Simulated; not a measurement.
# B3Sb2P: from a guess to a relaxed structure, part 2 of 3

Aim: relax a trial structure of B3Sb2P and see where it ends.

DFT PBE, scalar-relativistic, plane waves, PAW.

### Step 3. A loose first relaxation

Contents of input.yaml:

```yaml
crystal:
  lattice:
    - [5.47381329, 0.0, 0.0]
    - [-2.73690664, 4.74046136, 0.0]
    - [0.0, 0.0, 4.04285783]
  atoms:
    - { symbol: B, position: [0.0, 0.5, 0.99502307] }
    - { symbol: B, position: [0.5, 0.0, 0.99502307] }
    - { symbol: B, position: [0.5, 0.5, 0.99502307] }
    - { symbol: Sb, position: [0.66666667, 0.33333333, 0.49614772] }
    - { symbol: Sb, position: [0.33333333, 0.66666667, 0.49614772] }
    - { symbol: P, position: [0.0, 0.0, 0.19263026] }
basis:
  ecutwfc: 420
kpoints:
  mp_grid: { grid: [6, 6, 4] }
hamiltonian:
  xc: pbe
scf:
  occupations: { method: gaussian, width: 0.1 }
  lower_state_search: "off"
output:
  forces: true
  stress: true
  eigenvalues: true
relax:
  adjacent_minimum: "off"
  f_tol: 0.04
  max_steps: 70
  cell: { stress_tol: 0.4 }
```

Started as:

```
$ dft run input.yaml --threads 1 --pin off --max-ram 2560MiB --backend cpu --events-out ev --progress --plain --runs-dir out
```

What it wrote:

```text
Warning: RAYON_NUM_THREADS=1 ignored (pool sized by the plan → 1); use --threads N
Engine: dft, x86_64-unknown-linux-gnu
Pseudopotentials: kind: paw
Pseudopotential: B, paw, valence charge 3, recommended cutoff 420 eV (normal), B.paw
Pseudopotential: Sb, paw, valence charge 15, recommended cutoff 420 eV (normal), Sb.paw
Pseudopotential: P, paw, valence charge 5, recommended cutoff 420 eV (normal), P.paw
Functional definition: PBE
  parameter kappa = 0.804
  parameter beta = 0.06672455060314922
  exchange = pbe_x(kappa = kappa, mu = beta*pi^2/3)
  correlation = pbe_c(beta = beta)
Crystal: 6 atoms, lattice volume = 104.906 Å³
Basis set: ecut = 420 eV, 2095 PW (Γ), exchange–correlation on 80×80×60 points (8 copies of the dense FFT grid, shifted against one another)
Bands: 28, of which v1, the nominal top of the filled ones, is band 22 counted from 1 (21 counted from 0)
Symmetry: 12 space group operations
Space group: P6mm (ITA 183), of the structure as read, at distance tolerance 4.7e-5 Å
k-points: 21 of 144 (time reversal used)
Non-local potential: B, projectors of the file, l = 0: 2, l = 1: 2, l = 2: 1
Non-local potential: Sb, projectors of the file, l = 0: 2, l = 1: 2, l = 2: 2, l = 3: 2
Non-local potential: P, projectors of the file, l = 0: 2, l = 1: 2, l = 2: 2
PAW form: soft (Blöchl's): semilocal exchange-correlation on the pseudo side does not see the compensation charge
PAW one-centre angular grid: B, 110 points (default); XC on 64 Gauss nodes
PAW one-centre angular grid: Sb, 590 points (default); XC on 64 Gauss nodes
PAW one-centre angular grid: P, 110 points (default); XC on 64 Gauss nodes
Initial density: superposition of atomic densities (neutral atoms: chi_scale 0, normalization atom), corrected by the library's trained network
Initial wavefunctions: pseudopotential atomic-orbital guess
Functional: x = pbe(κ = 0.804, μ = 0.2195149727645171), c = pbe(β = 0.06672455060314922)
SCF iter   1: F=—  HF=-14182.265792 eV  |F-HF|=—  |Δ(HF+E_count)|=         —  Δρ=4.63e-3  dr2=2.43e-2  ethr=1.77e-3  ⟨swp⟩=5.8  Hψ=2656  notcnv=0
preconditioner: auto → Kerker (q_TF=auto, 2.360 Å⁻¹)  [metal: Δε(μ)=0.065 eV  Ē_g=7.175 eV  σ=0.100 eV  W_gap=0.34  n_scr=26 (ndim 8)  ℏωp=17.8 eV  f_vac=0.000  D(μ)=3.92/eV (n_scr^D=26)]
SCF iter   2: F=—  HF=-14182.262790 eV  |F-HF|=—  |Δ(HF+E_count)|=   3.00e-3  Δρ=2.68e-3  dr2=6.40e-3  ethr=5.51e-5  ⟨swp⟩=1.1  Hψ=761  notcnv=0
SCF iter   3: F=—  HF=-14182.262243 eV  |F-HF|=—  |Δ(HF+E_count)|=   5.47e-4  Δρ=6.38e-4  dr2=6.73e-4  ethr=1.45e-5  ⟨swp⟩=2.3  Hψ=745  notcnv=0
SCF iter   4: F=—  HF=-14182.262147 eV  |F-HF|=—  |Δ(HF+E_count)|=   9.58e-5  Δρ=1.67e-4  dr2=2.72e-5  ethr=1.53e-6  ⟨swp⟩=2.4  Hψ=747  notcnv=0
SCF iter   5: F=—  HF=-14182.262167 eV  |F-HF|=—  |Δ(HF+E_count)|=   2.04e-5  Δρ=4.70e-5  dr2=2.40e-6  ethr=6.19e-8  ⟨swp⟩=2.0  Hψ=1024  notcnv=0
SCF iter   6: F=—  HF=-14182.262168 eV  |F-HF|=—  |Δ(HF+E_count)|=   2.55e-7  Δρ=1.81e-5  dr2=5.45e-7  ethr=5.46e-9  ⟨swp⟩=2.0  Hψ=1033  notcnv=0
SCF iter   7: F=-14182.262168 eV  HF=-14182.262168 eV  |F-HF|=1.23e-9  |Δ(HF+E_count)|=   6.26e-8  Δρ=5.95e-6  dr2=6.52e-8  ethr=2.27e-10  ⟨swp⟩=6.5  Hψ=2939  notcnv=0
SCF 1 converged in 7 iterations: F = -14182.262168 eV  dr2 = 6.52e-8
relax step   1: F+E_penalty+E_count = -14182.26216751 eV  Δ(F+E_penalty+E_count) = +0.000e0 eV  max|allowed force component| = 9.026e-1 eV/Å  Δτ_max = 0.0000 Å  P = -5.126 GPa  Ω = 104.906 Å³  (7 SCF iters, dr2 threshold 1.00e-7 eV, accepted)
Crystal: 6 atoms, lattice volume = 98.815 Å³
Basis set: ecut = 420 eV, 1903 PW (Γ), exchange–correlation on 80×80×60 points (8 copies of the dense FFT grid, shifted against one another)
Initial density: handed on by an earlier stage of this run
Initial wavefunctions: those handed on with the density
iter 1 solved again at ethr=2.51e-4 eV; its pass at ethr=3.10e-3 eV (dr2=1.10e-1 eV) is discarded
SCF iter   1: F=—  HF=-14182.639482 eV  |F-HF|=—  |Δ(HF+E_count)|=         —  Δρ=7.72e-3  dr2=1.13e-1  ethr=2.51e-4  ⟨swp⟩=1.0  Hψ=3379  notcnv=0
preconditioner: auto → Kerker (q_TF=auto, 2.384 Å⁻¹)  [metal: Δε(μ)=0.028 eV  Ē_g=7.475 eV  σ=0.100 eV  W_gap=0.16  n_scr=26 (ndim 8)  ℏωp=18.3 eV  f_vac=0.000  D(μ)=3.02/eV (n_scr^D=26)]
SCF iter   2: F=—  HF=-14182.617657 eV  |F-HF|=—  |Δ(HF+E_count)|=   2.18e-2  Δρ=3.69e-3  dr2=2.29e-2  ethr=2.51e-4  ⟨swp⟩=1.6  Hψ=628  notcnv=0
SCF iter   3: F=—  HF=-14182.612598 eV  |F-HF|=—  |Δ(HF+E_count)|=   5.06e-3  Δρ=1.04e-3  dr2=1.86e-3  ethr=5.21e-5  ⟨swp⟩=2.0  Hψ=733  notcnv=0
SCF iter   4: F=—  HF=-14182.612427 eV  |F-HF|=—  |Δ(HF+E_count)|=   1.70e-4  Δρ=3.42e-4  dr2=1.99e-4  ethr=4.22e-6  ⟨swp⟩=2.2  Hψ=767  notcnv=0
SCF iter   5: F=—  HF=-14182.612441 eV  |F-HF|=—  |Δ(HF+E_count)|=   1.34e-5  Δρ=9.23e-5  dr2=1.83e-5  ethr=4.52e-7  ⟨swp⟩=2.1  Hψ=789  notcnv=0
SCF iter   6: F=—  HF=-14182.612443 eV  |F-HF|=—  |Δ(HF+E_count)|=   2.00e-6  Δρ=3.20e-5  dr2=1.39e-6  ethr=4.16e-8  ⟨swp⟩=2.1  Hψ=888  notcnv=0
SCF iter   7: F=-14182.612443 eV  HF=-14182.612443 eV  |F-HF|=3.74e-8  |Δ(HF+E_count)|=   4.48e-7  Δρ=9.43e-6  dr2=1.48e-7  ethr=1.36e-9  ⟨swp⟩=5.8  Hψ=2456  notcnv=0
SCF 2 converged in 7 iterations: F = -14182.612443 eV  dr2 = 1.48e-7
relax step   2: F+E_penalty+E_count = -14182.61244308 eV  Δ(F+E_penalty+E_count) = -3.503e-1 eV  max|allowed force component| = 6.572e-1 eV/Å  Δτ_max = 0.1982 Å  P = -1.293 GPa  Ω = 98.815 Å³  energy of the carried Pulay correction = +2.978e-3 eV  (7 SCF iters, dr2 threshold 6.00e-7 eV, accepted)
Crystal: 6 atoms, lattice volume = 97.988 Å³
Basis set: ecut = 420 eV, 1891 PW (Γ), exchange–correlation on 80×80×60 points (8 copies of the dense FFT grid, shifted against one another)
iter 1 solved again at ethr=6.98e-5 eV; its pass at ethr=3.10e-3 eV (dr2=3.07e-2 eV) is discarded
SCF iter   1: F=—  HF=-14182.747540 eV  |F-HF|=—  |Δ(HF+E_count)|=         —  Δρ=4.66e-3  dr2=3.08e-2  ethr=6.98e-5  ⟨swp⟩=1.1  Hψ=3672  notcnv=0
preconditioner: auto → Resta (q_TF=auto, 2.387 Å⁻¹)  ε∞=7.0  [insulator: Δε(μ)=0.102 eV  Ē_g=7.533 eV  σ=0.100 eV  W_gap=0.53  n_scr=26 (ndim 8)  ℏωp=18.4 eV  f_vac=0.000  D(μ)=1.70/eV (n_scr^D=8)  ε∞_Penn≈7.0]
SCF iter   2: F=—  HF=-14182.741856 eV  |F-HF|=—  |Δ(HF+E_count)|=   5.68e-3  Δρ=2.30e-3  dr2=4.93e-3  ethr=6.98e-5  ⟨swp⟩=2.0  Hψ=655  notcnv=0
SCF iter   3: F=—  HF=-14182.741149 eV  |F-HF|=—  |Δ(HF+E_count)|=   7.07e-4  Δρ=7.83e-4  dr2=6.09e-4  ethr=1.12e-5  ⟨swp⟩=2.0  Hψ=714  notcnv=0
SCF iter   4: F=—  HF=-14182.741154 eV  |F-HF|=—  |Δ(HF+E_count)|=   4.25e-6  Δρ=1.87e-4  dr2=3.56e-5  ethr=1.38e-6  ⟨swp⟩=2.1  Hψ=784  notcnv=0
SCF iter   5: F=—  HF=-14182.741169 eV  |F-HF|=—  |Δ(HF+E_count)|=   1.55e-5  Δρ=3.65e-5  dr2=1.55e-6  ethr=8.08e-8  ⟨swp⟩=2.0  Hψ=798  notcnv=0
SCF iter   6: F=-14182.741170 eV  HF=-14182.741170 eV  |F-HF|=2.23e-8  |Δ(HF+E_count)|=   6.61e-7  Δρ=1.05e-5  dr2=9.67e-8  ethr=1.36e-9  ⟨swp⟩=6.1  Hψ=2649  notcnv=0
SCF 3 converged in 6 iterations: F = -14182.741170 eV  dr2 = 9.67e-8
relax step   3: F+E_penalty+E_count = -14182.74116988 eV  Δ(F+E_penalty+E_count) = -1.287e-1 eV  max|allowed force component| = 2.819e-1 eV/Å  Δτ_max = 0.1935 Å  P = -0.163 GPa  Ω = 97.988 Å³  energy of the carried Pulay correction = +3.396e-3 eV  (6 SCF iters, dr2 threshold 6.00e-7 eV, accepted)
Crystal: 6 atoms, lattice volume = 98.483 Å³
iter 1 solved again at ethr=1.78e-5 eV; its pass at ethr=3.10e-3 eV (dr2=7.81e-3 eV) is discarded
SCF iter   1: F=—  HF=-14182.774640 eV  |F-HF|=—  |Δ(HF+E_count)|=         —  Δρ=3.51e-3  dr2=7.82e-3  ethr=1.78e-5  ⟨swp⟩=2.1  Hψ=3339  notcnv=0
preconditioner: auto → Kerker (q_TF=auto, 2.385 Å⁻¹)  [metal: Δε(μ)=0.045 eV  Ē_g=7.517 eV  σ=0.100 eV  W_gap=0.24  n_scr=26 (ndim 8)  ℏωp=18.3 eV  f_vac=0.000  D(μ)=1.70/eV (n_scr^D=8)]
SCF iter   2: F=—  HF=-14182.774282 eV  |F-HF|=—  |Δ(HF+E_count)|=   3.58e-4  Δρ=2.13e-3  dr2=2.89e-3  ethr=1.78e-5  ⟨swp⟩=1.0  Hψ=588  notcnv=0
SCF iter   3: F=—  HF=-14182.774284 eV  |F-HF|=—  |Δ(HF+E_count)|=   1.91e-6  Δρ=1.88e-4  dr2=4.16e-5  ethr=6.58e-6  ⟨swp⟩=2.4  Hψ=770  notcnv=0
SCF iter   4: F=—  HF=-14182.774300 eV  |F-HF|=—  |Δ(HF+E_count)|=   1.63e-5  Δρ=4.60e-5  dr2=2.35e-6  ethr=9.44e-8  ⟨swp⟩=2.0  Hψ=815  notcnv=0
SCF iter   5: F=-14182.774301 eV  HF=-14182.774301 eV  |F-HF|=2.95e-8  |Δ(HF+E_count)|=   1.05e-6  Δρ=1.53e-5  dr2=3.35e-7  ethr=1.36e-9  ⟨swp⟩=6.9  Hψ=2766  notcnv=0
SCF 4 converged in 5 iterations: F = -14182.774301 eV  dr2 = 3.35e-7
relax step   4: F+E_penalty+E_count = -14182.77430117 eV  Δ(F+E_penalty+E_count) = -3.313e-2 eV  max|allowed force component| = 4.821e-2 eV/Å  Δτ_max = 0.2000 Å  P = -0.693 GPa  Ω = 98.483 Å³  energy of the carried Pulay correction = +3.145e-3 eV  (5 SCF iters, dr2 threshold 6.00e-7 eV, accepted)
Crystal: 6 atoms, lattice volume = 97.772 Å³
iter 1 solved again at ethr=2.54e-6 eV; its pass at ethr=3.10e-3 eV (dr2=1.12e-3 eV) is discarded
SCF iter   1: F=—  HF=-14182.778966 eV  |F-HF|=—  |Δ(HF+E_count)|=         —  Δρ=1.12e-3  dr2=1.15e-3  ethr=2.54e-6  ⟨swp⟩=2.6  Hψ=3365  notcnv=0
preconditioner: auto → Kerker (q_TF=auto, 2.388 Å⁻¹)  [metal: Δε(μ)=0.092 eV  Ē_g=7.555 eV  σ=0.100 eV  W_gap=0.41  n_scr=26 (ndim 8)  ℏωp=18.4 eV  f_vac=0.000  D(μ)=1.76/eV (n_scr^D=8)]
SCF iter   2: F=—  HF=-14182.778849 eV  |F-HF|=—  |Δ(HF+E_count)|=   1.17e-4  Δρ=6.60e-4  dr2=3.54e-4  ethr=2.54e-6  ⟨swp⟩=1.0  Hψ=589  notcnv=0
SCF iter   3: F=—  HF=-14182.778824 eV  |F-HF|=—  |Δ(HF+E_count)|=   2.51e-5  Δρ=1.24e-4  dr2=2.21e-5  ethr=8.03e-7  ⟨swp⟩=2.3  Hψ=736  notcnv=0
SCF iter   4: F=—  HF=-14182.778825 eV  |F-HF|=—  |Δ(HF+E_count)|=   9.05e-7  Δρ=3.91e-5  dr2=2.61e-6  ethr=5.02e-8  ⟨swp⟩=2.3  Hψ=753  notcnv=0
SCF iter   5: F=-14182.778825 eV  HF=-14182.778825 eV  |F-HF|=6.19e-8  |Δ(HF+E_count)|=   3.03e-7  Δρ=1.10e-5  dr2=2.54e-7  ethr=1.36e-9  ⟨swp⟩=6.1  Hψ=2462  notcnv=0
SCF 5 converged in 5 iterations: F = -14182.778825 eV  dr2 = 2.54e-7
relax step   5: F+E_penalty+E_count = -14182.77882505 eV  Δ(F+E_penalty+E_count) = -4.524e-3 eV  max|allowed force component| = 9.897e-3 eV/Å  Δτ_max = 0.0569 Å  P = -0.155 GPa  Ω = 97.772 Å³  energy of the carried Pulay correction = +3.505e-3 eV  (5 SCF iters, dr2 threshold 6.00e-7 eV, accepted)
Basis set: ecut = 420 eV, 1891 PW (Γ), exchange–correlation on 80×80×54 points (8 copies of the dense FFT grid, shifted against one another)
Initial wavefunctions: pseudopotential atomic-orbital guess (no wavefunctions were taken with the density)
iter 1 solved again at ethr=2.44e-7 eV; its pass at ethr=3.10e-3 eV (dr2=1.07e-4 eV) is discarded
SCF iter   1: F=—  HF=-14182.775996 eV  |F-HF|=—  |Δ(HF+E_count)|=         —  Δρ=8.56e-5  dr2=9.38e-7  ethr=2.44e-7  ⟨swp⟩=3.0  Hψ=4016  notcnv=0
preconditioner: auto → Kerker (q_TF=auto, 2.388 Å⁻¹)  [metal: Δε(μ)=0.093 eV  Ē_g=7.557 eV  σ=0.100 eV  W_gap=0.42  n_scr=26 (ndim 8)  ℏωp=18.4 eV  f_vac=0.000  D(μ)=1.76/eV (n_scr^D=8)]
SCF iter   2: F=—  HF=-14182.776003 eV  |F-HF|=—  |Δ(HF+E_count)|=   6.63e-6  Δρ=4.61e-5  dr2=3.32e-7  ethr=2.13e-9  ⟨swp⟩=2.2  Hψ=862  notcnv=0
SCF iter   3: F=—  HF=-14182.776005 eV  |F-HF|=—  |Δ(HF+E_count)|=   1.71e-6  Δρ=4.42e-6  dr2=2.81e-8  ethr=7.55e-10  ⟨swp⟩=2.7  Hψ=990  notcnv=0
SCF iter   4: F=—  HF=-14182.776005 eV  |F-HF|=—  |Δ(HF+E_count)|=   3.71e-9  Δρ=1.97e-6  dr2=8.91e-9  ethr=6.38e-11  ⟨swp⟩=2.2  Hψ=779  notcnv=0
SCF iter   5: F=-14182.776005 eV  HF=-14182.776005 eV  |F-HF|=9.46e-11  |Δ(HF+E_count)|=  5.66e-10  Δρ=5.35e-7  dr2=4.28e-10  ethr=8.73e-12  ⟨swp⟩=4.7  Hψ=2093  notcnv=0
SCF 6 converged in 5 iterations: F = -14182.776005 eV  dr2 = 4.28e-10
relax step   6: F+E_penalty+E_count = -14182.77600467 eV  Δ(F+E_penalty+E_count) = +2.820e-3 eV  max|allowed force component| = 9.910e-3 eV/Å  Δτ_max = 0.0000 Å  P = -0.175 GPa  Ω = 97.772 Å³  stress off target by 2.36e-1 GPa  SCF on the basis re-selected at this cell (its energy is not comparable with the rows above)  (5 SCF iters)
basis re-selected at this cell: Δ(F+E_penalty+E_count) = +2.820e-3 eV, ΔP = -0.020 GPa vs the last step (what re-selecting the basis moved, of the pressure what is left beyond the Pulay correction that the steps carried, after the strain that the cell walked since its last selection, with what the two solves' SCF thresholds leave and, on support functions, any second-order correction that the steps lacked; it is no measure of the basis error at this ecutwfc). The dense FFT grid was sized anew with the basis: this SCF ran on 40×40×27 points, the steps before it on 40×40×30, so part of this shift can come from that change (see relax.cell in the input reference). This SCF's stress stands 2.36e-1 GPa from its target on what of the cell is left free (relax.cell.stress_tol is 4.00e-1 GPa) and its largest allowed force component is 9.91e-3 eV/Å (relax.f_tol is 4.00e-2 eV/Å): within both
SCF converged after 5 iterations
Free energy (F): -14182.776005 eV
Harris-Foulkes:  -14182.776005 eV  (|F-HF|=9.46e-11)
Internal energy: -14182.767218 eV  (E = F + TS)
E sigma→0 (E₀):  -14182.771611 eV
Entropy (-TS):   -0.008786 eV (-1.464 meV/atom)
Fermi energy:    10.016617 eV
--- Per-component energies (eV) ---
  E_band       = -283.616862
  E_kinetic    = 602.314855
  E_local      = -3507.363553  (includes V_loc(G=0)·N_el)
  E_nonlocal   = 802.096637
  E_hartree    = 1591.621138
  E_xc         = -427.089810
  E_vxc        = -357.907459  (∫ρ·V_xc dr)
  E_paw        = -9956.561244  (= ΣΔE_a)
  E_vpaw       = -1005.999474  (= ΣTr[D̂ρ^β])
  E_aug_tail   = -0.000004  (compensation charges beyond the density's cutoff)
  E_ewald      = -3287.785235
  E_smearing   = -0.008786  (= −TS)
  E_closure    = -0.000000  (closes the sum)
  Σ components = -14182.776005   (vs F -14182.776005, Δ=0.00e0)
--- Forces (eV/Å), atoms counted from 1 ---
  atom   1  B      0.00000000     0.00000000     0.00116243
  atom   2  B      0.00000000    -0.00000000     0.00116243
  atom   3  B     -0.00000000     0.00000000     0.00116243
  atom   4  Sb     0.00000000    -0.00000000     0.00321188
  atom   5  Sb     0.00000000     0.00000000     0.00321188
  atom   6  P      0.00000000    -0.00000000    -0.00990974
  max |Σ_I F_I| component: 1.30e-6 eV/Å
--- Stress (GPa, compression-positive) ---
       -0.236199      -0.000000      -0.000000
        0.000000      -0.236199      -0.000000
       -0.000000      -0.000000      -0.052678
  P = ⅓ Tr σ = -0.1750 GPa (-1.750 kbar)
--- Band table (eV; the first three rows and the last of 21) ---
  k-point 0: bands = ["-19.6021", "-19.6021", "-19.5466", "-19.5466", "-19.5460", "-19.5372", "-19.5372", "-19.4973", "-19.4973", "-19.4869", "-4.0231", "0.4706", "1.1544", "2.8184", "2.8184", "4.9081", "4.9081", "5.1173", "7.6729", "10.4358", "10.4358", "10.9558", "11.0663", "11.3350", "11.7967", "11.7967", "12.5095", "12.5095"]
  k-point 1: bands = ["-19.6020", "-19.6020", "-19.5462", "-19.5462", "-19.5409", "-19.5409", "-19.5344", "-19.5010", "-19.5010", "-19.4742", "-3.4396", "0.5917", "1.1055", "2.9464", "3.3977", "3.3977", "5.3438", "5.3438", "6.5305", "7.7792", "7.7792", "9.4940", "11.1516", "11.1516", "11.5547", "13.4422", "13.4422", "14.0001"]
  k-point 2: bands = ["-19.6019", "-19.6019", "-19.5458", "-19.5458", "-19.5446", "-19.5446", "-19.5228", "-19.5048", "-19.5048", "-19.4615", "-1.9797", "-1.4131", "2.6105", "2.6600", "3.5991", "4.9193", "4.9193", "5.2880", "5.2880", "5.9602", "5.9602", "8.4395", "9.8591", "9.8591", "13.4677", "13.4677", "14.1848", "15.6898"]
  k-point 20: bands = ["-19.6354", "-19.5859", "-19.5859", "-19.5488", "-19.5248", "-19.5248", "-19.5114", "-19.5007", "-19.4799", "-19.4799", "-0.4802", "-0.4802", "0.1811", "0.7393", "0.7393", "3.9747", "5.9450", "7.2724", "7.2724", "8.5708", "8.9291", "8.9291", "11.2547", "11.2547", "11.5251", "12.6653", "12.9105", "12.9105"]
--- Relaxed structure (5 steps of the walk, 5 accepted, 1 SCFs on fresh bases) ---
  F+E_penalty+E_count = -14182.77600467 eV   max|allowed force component| = 9.910e-3 eV/Å   (the final SCF, on the basis selected at the relaxed cell)
  cell:  # Å, volume = 97.7723 Å³
    - [5.42118190264128, -2.8589947533798407e-9, -9.313641921413731e-34]
    - [-2.7105909488446778, 4.694881247653304, 4.65682095645314e-34]
    - [-1.128137081670437e-33, -1.1006215430931092e-34, 3.8414671817365833]
  atoms:
    - { symbol: B, position: [2.2591574171735533e-34, 0.5, 1.0277329422723354] }
    - { symbol: B, position: [0.5, 2.4093155153513446e-35, 1.0277329422723354] }
    - { symbol: B, position: [0.5, 0.49999999999999994, 1.0277329422723354] }
    - { symbol: Sb, position: [0.6666666666666666, 0.33333333333333326, 0.5273147778922016] }
    - { symbol: Sb, position: [0.3333333333333333, 0.6666666666666665, 0.5273147778922016] }
    - { symbol: P, position: [1.1262944396179728e-34, -7.674079357044069e-35, 0.03216652739859037] }
```

Run time: 66 s. Hardware: 1 thread of Intel Xeon at 2.50GHz (Skylake/Cascade Lake), shared host; peak memory 0.4 GiB.

The steps of the relaxation:

| step | E - E(step 1) (eV/cell) | largest force component (eV/Å) | pressure (GPa) | volume (Å³) |
| --- | --- | --- | --- | --- |
| 1 | 0.0000 | 0.9026 | -5.13 | 104.91 |
| 2 | -0.3503 | 0.6572 | -1.29 | 98.82 |
| 3 | -0.4790 | 0.2819 | -0.16 | 97.99 |
| 4 | -0.5121 | 0.0482 | -0.69 | 98.48 |
| 5 | -0.5167 | 0.0099 | -0.16 | 97.77 |
| 6 | -0.5138 | 0.0099 | -0.18 | 97.77 |

Step 1 is the start. Step 6 repeats the geometry before it on a plane-wave basis chosen anew for that cell, so its energy need not be comparable with the rows above.

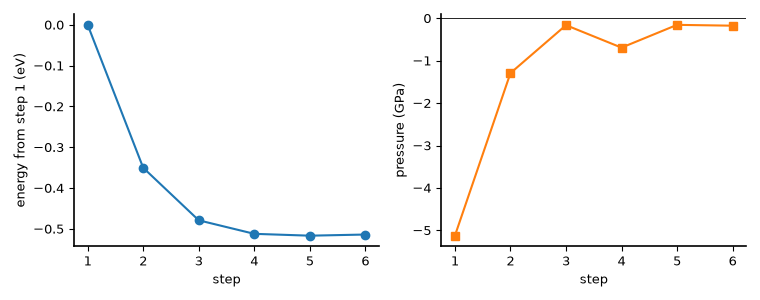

Energy and pressure along the relaxation.

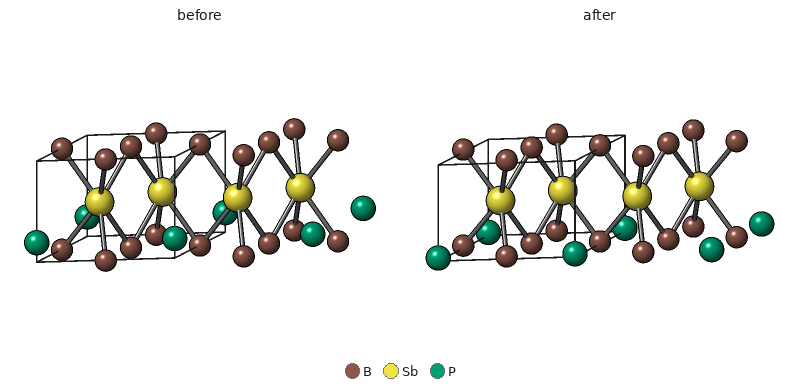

Before and after, at one scale.

|  | before | after | change |
| --- | --- | --- | --- |
| a (Å) | 5.474 | 5.421 | -1.0 % |
| b (Å) | 5.474 | 5.421 | -1.0 % |
| c (Å) | 4.043 | 3.841 | -5.0 % |
| volume (Å³/atom) | 17.48 | 16.30 | -6.8 % |
| shortest distance (Å) | 2.562 | 2.476 | -3.4 % |
| space group (0.01 Å) | P6mm | P6mm | same |

The run keeps the 12 symmetry operations of the start, so it could not have lowered the symmetry.

(Part 2 of 3 ends here.)
